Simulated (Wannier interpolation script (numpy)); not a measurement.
# ZrRh: spin Hall effect against filling

ZrRh in the cubic space group Pm3̄m, with a = 3.255 Å. The run is a PBE calculation with spin–orbit coupling in the unnamed code; Wannier functions (4 × 4 × 4 k-points) carry it to the 76 × 76 × 76 points of the sum, with Fermi occupations at 300 K. Here σ^z_xy means spin along z carried along x by a field along y, in units of (ħ/e) S/cm; papers that use ħ/2e print twice the number. In this cubic crystal one number holds for every such set of perpendicular axes, up to the sign.

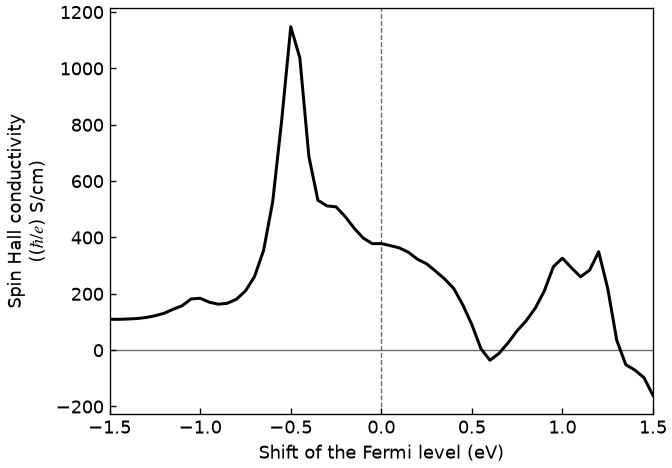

At the Fermi level the spin Hall conductivity is 378 (ħ/e) S/cm. Within 0.1 eV to either side it stays between 363 and 398 (ħ/e) S/cm. The sign changes at about +0.55, +0.65 and +1.30 eV. The curve lies farthest from zero at −0.50 eV, with 1150 (ħ/e) S/cm. Quantum ESPRESSO, with its own potentials, gives 399 (ħ/e) S/cm for the same cell. Small kinks in the curve can come from the finite mesh. Moving along the axis means filling or emptying the same bands, so it only hints at what an alloy would do. The sum holds the intrinsic contribution only, without scattering. Whether ZrRh has this structure at room temperature isn't tested here.

Run time: 50 s on 2 threads of Arm Neoverse V2, shared host (Wannier interpolation script, sums over meshes up to 76×76×76, PBE, spin-orbit, ZrRh, 2 atoms, k-mesh 4×4×4, cutoff 420 eV). The earlier runs whose files it reads are not counted.
